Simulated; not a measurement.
# Geometry relaxation of Sn4SO6 (part 1 of 2)

The run: geometry relaxation of Sn4SO6 (defect cell, 11 atoms in the cell). Method and program: DFT PBE, scalar-relativistic, plane waves, PAW, no spin polarisation.

The structure derives from a Materials Project entry. It belongs to a series of runs on one base structure; here: S after trading places with the vacancy, charge +0, atoms relaxed.

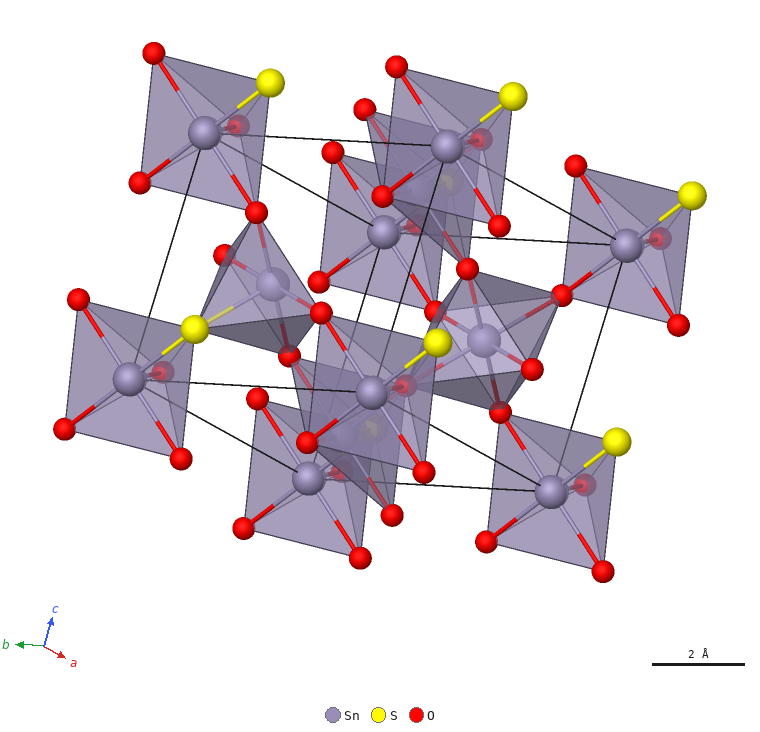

**Figure 1.** The input geometry (polyhedral view of the cell of the calculation, seen at an oblique angle; polyhedra are completed across the faces of the cell). An atom can appear more than once, as a periodic image.

### Key numbers

- outcome: converged
- electrons treated: 98
- free energy: −28400.7713 eV
- Fermi energy: 10.941 eV
- gap on the k-point mesh: 0.65 eV
- final volume: 150.91 Å³
- largest force (length of the vector) at the end: 0.004 eV/Å
- hardware: 4 threads of Arm Neoverse V2, 24 GiB of memory available, shared host
- wall time: 21 s (CPU time 78 s)
- peak memory: 0.51 GiB

### Input
```yaml
crystal:
  lattice:
    - [0.0, 4.8271903445, -3.2381522549]
    - [0.0, -4.8271903445, -3.2381522549]
    - [-4.8271903445, 0.0, 3.2381522549]
  atoms:
    - { symbol: Sn, position: [0.25, 0.75, 0.5] }
    - { symbol: Sn, position: [0.75, 0.25, 0.5] }
    - { symbol: Sn, position: [0.5, 0.5, 1.0] }
    - { symbol: Sn, position: [1.0, 1.0, 1.0] }
    - { symbol: S, position: [0.9434234769, 0.75, 1.1934234769] }
    - { symbol: O, position: [0.0565765231, 0.25, 0.8065765231] }
    - { symbol: O, position: [0.4434234769, 0.25, 0.1934234769] }
    - { symbol: O, position: [0.5, 0.1934234769, 0.6934234769] }
    - { symbol: O, position: [0.0, 0.6934234769, 0.6934234769] }
    - { symbol: O, position: [0.5, 0.8065765231, 0.3065765231] }
    - { symbol: O, position: [0.0, 0.3065765231, 0.3065765231] }
basis:
  ecutwfc: 420
  xc_grid: 2
kpoints:
  mp_grid: { grid: [3, 3, 3], shift: [0.0, 0.0, 0.0] }
hamiltonian:
  xc: pbe
scf:
  occupations: { method: gaussian, width: 0.02 }
output:
  forces: true
  stress: false
  eigenvalues: true
  write_density: true
  write_potential: true
  elf: true
  volumetric_format: npy
relax:
  adjacent_minimum: "off"
  f_tol: 0.02
  max_steps: 60
```

Launched with:
```bash
dft run input.yaml --threads 4 --pin off --max-ram 10240MiB --backend cpu --events-out ev --progress --plain --runs-dir out
```

### Output
```
Engine: dft, aarch64-unknown-linux-gnu
Pseudopotentials: kind: paw
Pseudopotential: Sn, paw, valence charge 14, recommended cutoff 420 eV (normal), Sn.paw
Pseudopotential: S, paw, valence charge 6, recommended cutoff 420 eV (normal), S.paw
Pseudopotential: O, paw, valence charge 6, recommended cutoff 420 eV (normal), O.paw
Functional definition: PBE
  parameter kappa = 0.804
  parameter beta = 0.06672455060314922
  exchange = pbe_x(kappa = kappa, mu = beta*pi^2/3)
  correlation = pbe_c(beta = beta)
Crystal: 11 atoms, lattice volume = 150.909 Å³
Basis set: ecut = 420 eV, 2975 PW (Γ), exchange–correlation on 80×80×80 points (8 copies of the dense FFT grid, shifted against one another)
Bands: 60, of which v1, the nominal top of the filled ones, is band 49 counted from 1 (48 counted from 0)
Symmetry: 4 space group operations
Space group: Imm2 (ITA 44), of the structure as read, at distance tolerance 5.3e-5 Å
k-points: 8 of 27 (time reversal used)
Non-local potential: Sn, projectors of the file, l = 0: 2, l = 1: 2, l = 2: 2, l = 3: 2
Non-local potential: S, projectors of the file, l = 0: 2, l = 1: 2, l = 2: 2
Non-local potential: O, projectors of the file, l = 0: 2, l = 1: 2, l = 2: 1
PAW form: soft (Blöchl's): semilocal exchange-correlation on the pseudo side does not see the compensation charge
PAW one-centre angular grid: Sn, 590 points (default); XC on 64 Gauss nodes
PAW one-centre angular grid: S, 110 points (default); XC on 64 Gauss nodes
PAW one-centre angular grid: O, 110 points (default); XC on 64 Gauss nodes
Initial density: superposition of atomic densities (neutral atoms: chi_scale 0, normalization atom), corrected by the library's trained network
Initial wavefunctions: pseudopotential atomic-orbital guess
Functional: x = pbe(κ = 0.804, μ = 0.2195149727645171), c = pbe(β = 0.06672455060314922)
SCF iter   1: F=—  HF=-28397.190450 eV  |F-HF|=—  |Δ(HF+E_count)|=         —  Δρ=4.61e-3  dr2=2.88e-2  ethr=1.77e-3  ⟨swp⟩=8.0  Hψ=2196  notcnv=0  defer=4
preconditioner: auto → Resta (q_TF=auto, 2.539 Å⁻¹)  ε∞=3.6  [insulator: Δε(μ)=0.768 eV  Ē_g=18.613 eV  σ=0.020 eV  W_gap=1.00  n_scr=42 (ndim 8)  ℏωp=29.9 eV  f_vac=0.020  D(μ)=0.00/eV (n_scr^D=0)  ε∞_Penn≈3.6]
SCF iter   2: F=—  HF=-28397.184732 eV  |F-HF|=—  |Δ(HF+E_count)|=   5.72e-3  Δρ=2.48e-3  dr2=8.90e-3  ethr=2.94e-5  ⟨swp⟩=3.0  Hψ=884  notcnv=0  defer=46
SCF iter   3: F=—  HF=-28397.183587 eV  |F-HF|=—  |Δ(HF+E_count)|=   1.14e-3  Δρ=1.65e-3  dr2=4.02e-3  ethr=9.08e-6  ⟨swp⟩=2.0  Hψ=663  notcnv=0  defer=46
SCF iter   4: F=—  HF=-28397.182767 eV  |F-HF|=—  |Δ(HF+E_count)|=   8.19e-4  Δρ=3.27e-4  dr2=1.76e-4  ethr=4.10e-6  ⟨swp⟩=2.0  Hψ=655  notcnv=0  defer=46
SCF iter   5: F=—  HF=-28397.182741 eV  |F-HF|=—  |Δ(HF+E_count)|=   2.67e-5  Δρ=1.22e-4  dr2=1.79e-5  ethr=1.79e-7  ⟨swp⟩=2.0  Hψ=638  notcnv=0  defer=46
SCF iter   6: F=-28397.182745 eV  HF=-28397.182746 eV  |F-HF|=1.01e-6  |Δ(HF+E_count)|=   5.17e-6  Δρ=5.22e-5  dr2=3.15e-6  ethr=1.02e-8  ⟨swp⟩=19.9  Hψ=5073  notcnv=0
SCF 1 converged in 6 iterations: F = -28397.182745 eV  dr2 = 3.15e-6
  greatest PAW one-centre occupation: 0.996 electrons in one spin orbital (limit 2), on the Sn atom at site 1 (counted from 0), in its partial waves of l = 2
relax step   1: F+E_penalty+E_count = -28397.18274467 eV  Δ(F+E_penalty+E_count) = +0.000e0 eV  max|allowed force component| = 6.523e0 eV/Å  Δτ_max = 0.0000 Å  (6 SCF iters, dr2 threshold 1.00e-5 eV, accepted)
Initial density: handed on by an earlier stage of this run
Initial wavefunctions: those handed on with the density
iter 1 solved again at ethr=4.06e-4 eV; its pass at ethr=3.10e-3 eV (dr2=3.98e-1 eV) is discarded
SCF iter   1: F=—  HF=-28399.816434 eV  |F-HF|=—  |Δ(HF+E_count)|=         —  Δρ=2.04e-2  dr2=3.99e-1  ethr=4.06e-4  ⟨swp⟩=1.2  Hψ=2111  notcnv=0  defer=27
preconditioner: auto → Resta (q_TF=auto, 2.539 Å⁻¹)  ε∞=3.6  [insulator: Δε(μ)=1.071 eV  Ē_g=18.669 eV  σ=0.020 eV  W_gap=1.00  n_scr=42 (ndim 8)  ℏωp=29.9 eV  f_vac=0.014  D(μ)=0.00/eV (n_scr^D=0)  ε∞_Penn≈3.6]
SCF iter   2: F=—  HF=-28399.676054 eV  |F-HF|=—  |Δ(HF+E_count)|=   1.40e-1  Δρ=8.14e-3  dr2=5.29e-2  ethr=4.06e-4  ⟨swp⟩=3.0  Hψ=937  notcnv=0  defer=27
SCF iter   3: F=—  HF=-28399.661313 eV  |F-HF|=—  |Δ(HF+E_count)|=   1.47e-2  Δρ=2.21e-3  dr2=6.24e-3  ethr=5.40e-5  ⟨swp⟩=2.5  Hψ=907  notcnv=0  defer=34
SCF iter   4: F=—  HF=-28399.661270 eV  |F-HF|=—  |Δ(HF+E_count)|=   4.29e-5  Δρ=1.09e-3  dr2=1.68e-3  ethr=6.37e-6  ⟨swp⟩=2.0  Hψ=775  notcnv=0  defer=34
SCF iter   5: F=—  HF=-28399.660971 eV  |F-HF|=—  |Δ(HF+E_count)|=   2.99e-4  Δρ=3.51e-4  dr2=1.59e-4  ethr=1.71e-6  ⟨swp⟩=2.0  Hψ=718  notcnv=0  defer=34
SCF iter   6: F=—  HF=-28399.660981 eV  |F-HF|=—  |Δ(HF+E_count)|=   9.65e-6  Δρ=1.39e-4  dr2=2.59e-5  ethr=1.02e-7  ⟨swp⟩=18.5  Hψ=4832  notcnv=0
SCF iter   7: F=-28399.660982 eV  HF=-28399.660983 eV  |F-HF|=4.27e-7  |Δ(HF+E_count)|=   2.11e-6  Δρ=5.90e-5  dr2=4.64e-6  ethr=2.64e-8  ⟨swp⟩=14.4  Hψ=4618  notcnv=0
SCF 2 converged in 7 iterations: F = -28399.660982 eV  dr2 = 4.64e-6
relax step   2: F+E_penalty+E_count = -28399.66098233 eV  Δ(F+E_penalty+E_count) = -2.478e0 eV  max|allowed force component| = 3.447e0 eV/Å  Δτ_max = 0.1949 Å  (7 SCF iters, dr2 threshold 1.00e-4 eV, accepted)
iter 1 solved again at ethr=2.19e-4 eV; its pass at ethr=3.10e-3 eV (dr2=2.15e-1 eV) is discarded
SCF iter   1: F=—  HF=-28400.610991 eV  |F-HF|=—  |Δ(HF+E_count)|=         —  Δρ=1.59e-2  dr2=2.17e-1  ethr=2.19e-4  ⟨swp⟩=1.8  Hψ=1900  notcnv=0  defer=30
preconditioner: auto → Resta (q_TF=auto, 2.539 Å⁻¹)  ε∞=3.6  [insulator: Δε(μ)=1.078 eV  Ē_g=18.500 eV  σ=0.020 eV  W_gap=1.00  n_scr=42 (ndim 8)  ℏωp=29.9 eV  f_vac=0.007  D(μ)=0.00/eV (n_scr^D=0)  ε∞_Penn≈3.6]
SCF iter   2: F=—  HF=-28400.534751 eV  |F-HF|=—  |Δ(HF+E_count)|=   7.62e-2  Δρ=6.63e-3  dr2=3.33e-2  ethr=2.19e-4  ⟨swp⟩=2.9  Hψ=851  notcnv=0  defer=30
SCF iter   3: F=—  HF=-28400.526045 eV  |F-HF|=—  |Δ(HF+E_count)|=   8.71e-3  Δρ=1.46e-3  dr2=2.92e-3  ethr=3.40e-5  ⟨swp⟩=2.8  Hψ=858  notcnv=0  defer=32
SCF iter   4: F=—  HF=-28400.526153 eV  |F-HF|=—  |Δ(HF+E_count)|=   1.07e-4  Δρ=2.52e-4  dr2=1.68e-4  ethr=2.98e-6  ⟨swp⟩=2.0  Hψ=747  notcnv=0  defer=32
iter 5 did not close the SCF: its close was put off for the readings that it lacked (scf_convergence_deferred on its scf_iter line)
SCF iter   5: F=-28400.526177 eV  HF=-28400.526174 eV  |F-HF|=2.98e-6  |Δ(HF+E_count)|=   2.15e-5  Δρ=6.67e-5  dr2=8.62e-6  ethr=1.71e-7  ⟨swp⟩=2.0  Hψ=744  notcnv=0  defer=32
SCF iter   6: F=-28400.526179 eV  HF=-28400.526179 eV  |F-HF|=4.29e-7  |Δ(HF+E_count)|=   4.82e-6  Δρ=2.67e-5  dr2=1.22e-6  ethr=8.79e-9  ⟨swp⟩=16.5  Hψ=4241  notcnv=0
SCF 3 converged in 6 iterations: F = -28400.526179 eV  dr2 = 1.22e-6
relax step   3: F+E_penalty+E_count = -28400.52617883 eV  Δ(F+E_penalty+E_count) = -8.652e-1 eV  max|allowed force component| = 1.603e0 eV/Å  Δτ_max = 0.1969 Å  (6 SCF iters, dr2 threshold 1.00e-4 eV, accepted)
SCF iter   1: F=—  HF=-28400.815483 eV  |F-HF|=—  |Δ(HF+E_count)|=         —  Δρ=1.34e-2  dr2=1.66e-1  ethr=1.67e-3  ⟨swp⟩=5.2  Hψ=1517  notcnv=0  defer=8
preconditioner: auto → Resta (q_TF=auto, 2.539 Å⁻¹)  ε∞=3.7  [insulator: Δε(μ)=0.536 eV  Ē_g=18.381 eV  σ=0.020 eV  W_gap=1.00  n_scr=42 (ndim 8)  ℏωp=29.9 eV  f_vac=0.002  D(μ)=0.00/eV (n_scr^D=0)  ε∞_Penn≈3.7]
SCF iter   2: F=—  HF=-28400.759998 eV  |F-HF|=—  |Δ(HF+E_count)|=   5.55e-2  Δρ=5.64e-3  dr2=2.59e-2  ethr=1.70e-4  ⟨swp⟩=3.0  Hψ=949  notcnv=0  defer=32
SCF iter   3: F=—  HF=-28400.753088 eV  |F-HF|=—  |Δ(HF+E_count)|=   6.91e-3  Δρ=1.13e-3  dr2=2.05e-3  ethr=2.64e-5  ⟨swp⟩=2.5  Hψ=881  notcnv=0  defer=34
SCF iter   4: F=—  HF=-28400.753145 eV  |F-HF|=—  |Δ(HF+E_count)|=   5.68e-5  Δρ=2.11e-4  dr2=1.36e-4  ethr=2.09e-6  ⟨swp⟩=2.0  Hψ=765  notcnv=0  defer=34
iter 5 did not close the SCF: its close was put off for the readings that it lacked (scf_convergence_deferred on its scf_iter line)
SCF iter   5: F=-28400.753148 eV  HF=-28400.753149 eV  |F-HF|=1.04e-6  |Δ(HF+E_count)|=   4.76e-6  Δρ=6.86e-5  dr2=1.01e-5  ethr=1.39e-7  ⟨swp⟩=2.0  Hψ=807  notcnv=0  defer=34
SCF iter   6: F=-28400.753151 eV  HF=-28400.753151 eV  |F-HF|=9.69e-8  |Δ(HF+E_count)|=   1.71e-6  Δρ=2.72e-5  dr2=1.43e-6  ethr=1.03e-8  ⟨swp⟩=16.2  Hψ=4195  notcnv=0
SCF 4 converged in 6 iterations: F = -28400.753151 eV  dr2 = 1.43e-6
relax step   4: F+E_penalty+E_count = -28400.75315114 eV  Δ(F+E_penalty+E_count) = -2.270e-1 eV  max|allowed force component| = 5.113e-1 eV/Å  Δτ_max = 0.1806 Å  (6 SCF iters, dr2 threshold 1.00e-4 eV, accepted)
SCF iter   1: F=—  HF=-28400.775084 eV  |F-HF|=—  |Δ(HF+E_count)|=         —  Δρ=3.98e-3  dr2=1.57e-2  ethr=1.44e-4  ⟨swp⟩=4.0  Hψ=1047  notcnv=0  defer=32
preconditioner: auto → Resta (q_TF=auto, 2.539 Å⁻¹)  ε∞=3.6  [insulator: Δε(μ)=0.640 eV  Ē_g=18.393 eV  σ=0.020 eV  W_gap=1.00  n_scr=42 (ndim 8)  ℏωp=29.9 eV  f_vac=0.006  D(μ)=0.00/eV (n_scr^D=0)  ε∞_Penn≈3.6]
SCF iter   2: F=—  HF=-28400.771008 eV  |F-HF|=—  |Δ(HF+E_count)|=   4.08e-3  Δρ=1.83e-3  dr2=2.76e-3  ethr=1.60e-5  ⟨swp⟩=3.4  Hψ=998  notcnv=0  defer=32
SCF iter   3: F=—  HF=-28400.770476 eV  |F-HF|=—  |Δ(HF+E_count)|=   5.32e-4  Δρ=3.38e-4  dr2=1.22e-4  ethr=2.82e-6  ⟨swp⟩=2.1  Hψ=839  notcnv=0  defer=32
iter 4 did not close the SCF: its close was put off for the readings that it lacked (scf_convergence_deferred on its scf_iter line)
SCF iter   4: F=-28400.770486 eV  HF=-28400.770486 eV  |F-HF|=1.91e-7  |Δ(HF+E_count)|=   9.65e-6  Δρ=5.34e-5  dr2=4.97e-6  ethr=1.25e-7  ⟨swp⟩=2.8  Hψ=778  notcnv=0  defer=32
iter 5 did not close the SCF: its close was put off for the readings that it lacked (scf_convergence_deferred on its scf_iter line)
SCF iter   5: F=-28400.770487 eV  HF=-28400.770487 eV  |F-HF|=1.43e-7  |Δ(HF+E_count)|=   8.07e-7  Δρ=1.38e-5  dr2=2.49e-7  ethr=5.07e-9  ⟨swp⟩=2.0  Hψ=830  notcnv=0  defer=32
SCF iter   6: F=-28400.770487 eV  HF=-28400.770487 eV  |F-HF|=1.01e-8  |Δ(HF+E_count)|=   1.94e-7  Δρ=4.54e-6  dr2=3.09e-8  ethr=2.54e-10  ⟨swp⟩=16.8  Hψ=3697  notcnv=0
SCF 5 converged in 6 iterations: F = -28400.770487 eV  dr2 = 3.09e-8
relax step   5: F+E_penalty+E_count = -28400.77048677 eV  Δ(F+E_penalty+E_count) = -1.734e-2 eV  max|allowed force component| = 4.340e-2 eV/Å  Δτ_max = 0.0294 Å  (6 SCF iters, dr2 threshold 2.66e-5 eV, accepted)
SCF iter   1: F=—  HF=-28400.771104 eV  |F-HF|=—  |Δ(HF+E_count)|=         —  Δρ=9.07e-4  dr2=3.69e-4  ethr=1.07e-5  ⟨swp⟩=3.0  Hψ=959  notcnv=0  defer=32
preconditioner: auto → Resta (q_TF=auto, 2.539 Å⁻¹)  ε∞=3.6  [insulator: Δε(μ)=0.651 eV  Ē_g=18.394 eV  σ=0.020 eV  W_gap=1.00  n_scr=42 (ndim 8)  ℏωp=29.9 eV  f_vac=0.005  D(μ)=0.00/eV (n_scr^D=0)  ε∞_Penn≈3.6]
SCF iter   2: F=—  HF=-28400.771072 eV  |F-HF|=—  |Δ(HF+E_count)|=   3.20e-5  Δρ=4.56e-4  dr2=9.35e-5  ethr=3.76e-7  ⟨swp⟩=2.0  Hψ=943  notcnv=0  defer=32
SCF iter   3: F=—  HF=-28400.771100 eV  |F-HF|=—  |Δ(HF+E_count)|=   2.81e-5  Δρ=4.86e-5  dr2=3.11e-6  ethr=9.54e-8  ⟨swp⟩=2.4  Hψ=857  notcnv=0  defer=32
SCF iter   4: F=—  HF=-28400.771100 eV  |F-HF|=—  |Δ(HF+E_count)|=   5.95e-8  Δρ=1.06e-5  dr2=2.00e-7  ethr=3.17e-9  ⟨swp⟩=2.6  Hψ=753  notcnv=0  defer=32
iter 5 did not close the SCF: its close was put off for the readings that it lacked (scf_convergence_deferred on its scf_iter line)
SCF iter   5: F=-28400.771100 eV  HF=-28400.771100 eV  |F-HF|=2.71e-9  |Δ(HF+E_count)|=   2.99e-8  Δρ=2.84e-6  dr2=1.35e-8  ethr=2.05e-10  ⟨swp⟩=2.0  Hψ=840  notcnv=0  defer=32
SCF iter   6: F=-28400.771100 eV  HF=-28400.771100 eV  |F-HF|=5.82e-11  |Δ(HF+E_count)|=   2.78e-9  Δρ=8.96e-7  dr2=1.12e-9  ethr=1.37e-11  ⟨swp⟩=13.5  Hψ=3241  notcnv=0
SCF 6 converged in 6 iterations: F = -28400.771100 eV  dr2 = 1.12e-9
relax step   6: F+E_penalty+E_count = -28400.77110040 eV  Δ(F+E_penalty+E_count) = -6.136e-4 eV  max|allowed force component| = 3.111e-2 eV/Å  Δτ_max = 0.0075 Å  (6 SCF iters, accepted)
SCF iter   1: F=—  HF=-28400.771314 eV  |F-HF|=—  |Δ(HF+E_count)|=         —  Δρ=2.99e-4  dr2=5.29e-5  ethr=4.10e-7  ⟨swp⟩=2.0  Hψ=1049  notcnv=0  defer=32
preconditioner: auto → Resta (q_TF=auto, 2.539 Å⁻¹)  ε∞=3.6  [insulator: Δε(μ)=0.649 eV  Ē_g=18.394 eV  σ=0.020 eV  W_gap=1.00  n_scr=42 (ndim 8)  ℏωp=29.9 eV  f_vac=0.005  D(μ)=0.00/eV (n_scr^D=0)  ε∞_Penn≈3.6]
SCF iter   2: F=—  HF=-28400.771332 eV  |F-HF|=—  |Δ(HF+E_count)|=   1.80e-5  Δρ=1.51e-4  dr2=1.43e-5  ethr=5.40e-8  ⟨swp⟩=2.9  Hψ=904  notcnv=0  defer=32
SCF iter   3: F=—  HF=-28400.771331 eV  |F-HF|=—  |Δ(HF+E_count)|=   1.81e-6  Δρ=1.64e-5  dr2=4.03e-7  ethr=1.46e-8  ⟨swp⟩=2.0  Hψ=719  notcnv=0  defer=32
iter 4 did not close the SCF: its close was put off for the readings that it lacked (scf_convergence_deferred on its scf_iter line)
SCF iter   4: F=-28400.771331 eV  HF=-28400.771331 eV  |F-HF|=1.13e-10  |Δ(HF+E_count)|=   5.73e-9  Δρ=4.19e-6  dr2=3.04e-8  ethr=4.11e-10  ⟨swp⟩=3.0  Hψ=913  notcnv=0  defer=32
iter 5 did not close the SCF: its close was put off for the readings that it lacked (scf_convergence_deferred on its scf_iter line)
SCF iter   5: F=-28400.771331 eV  HF=-28400.771331 eV  |F-HF|=3.78e-10  |Δ(HF+E_count)|=   6.20e-9  Δρ=9.69e-7  dr2=1.58e-9  ethr=3.10e-11  ⟨swp⟩=2.0  Hψ=775  notcnv=0  defer=32
SCF iter   6: F=-28400.771331 eV  HF=-28400.771331 eV  |F-HF|=1.46e-11  |Δ(HF+E_count)|=  8.95e-10  Δρ=3.24e-7  dr2=1.34e-10  ethr=1.61e-12  ⟨swp⟩=11.2  Hψ=3061  notcnv=0
SCF 7 converged in 6 iterations: F = -28400.771331 eV  dr2 = 1.34e-10
relax step   7: F+E_penalty+E_count = -28400.77133065 eV  Δ(F+E_penalty+E_count) = -2.302e-4 eV  max|allowed force component| = 2.683e-3 eV/Å  Δτ_max = 0.0024 Å  (6 SCF iters, accepted)
```

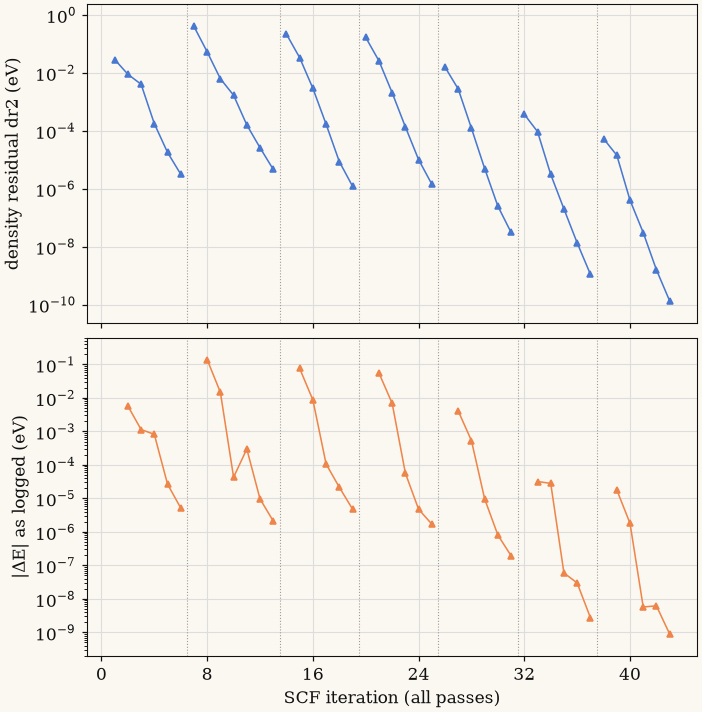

**Figure 2.** Convergence of the self-consistent field: density residual dr2 and size of the energy change against the SCF iteration. The dotted lines part the SCF passes of the relaxation: geometry steps, rejected trials and re-solves on a re-selected basis. The 7 passes take 6 to 7 iterations each, 43 in all.

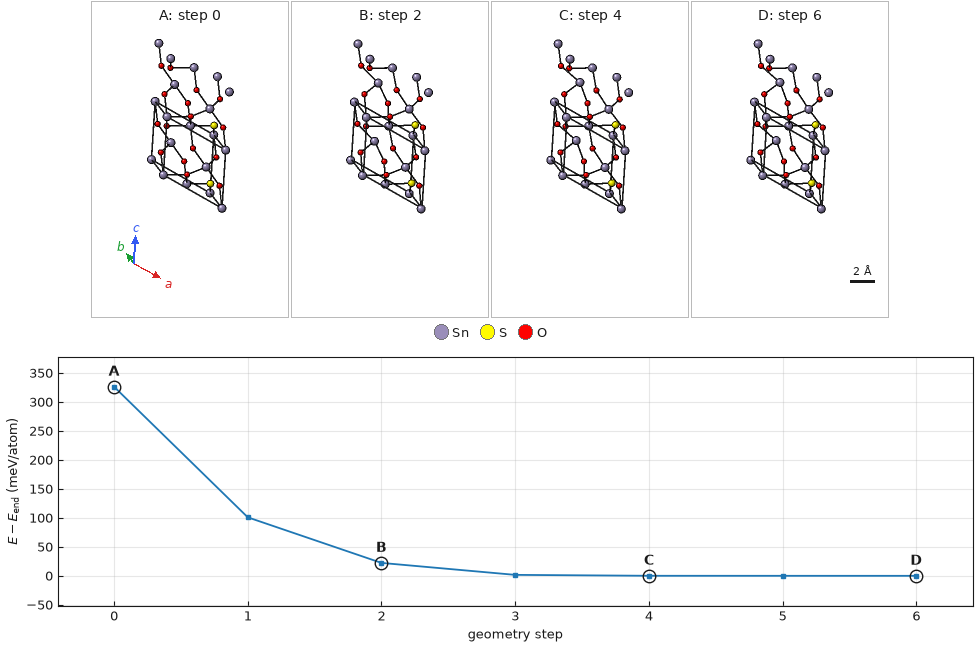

**Figure 3.** Frames of the relaxation (ball-and-stick view of the cell of the calculation, repeated 1 × 1 × 2, seen slightly off an axis) above the curves, on which the letters mark them (the first geometry is step 0 here and step 1 in the log).
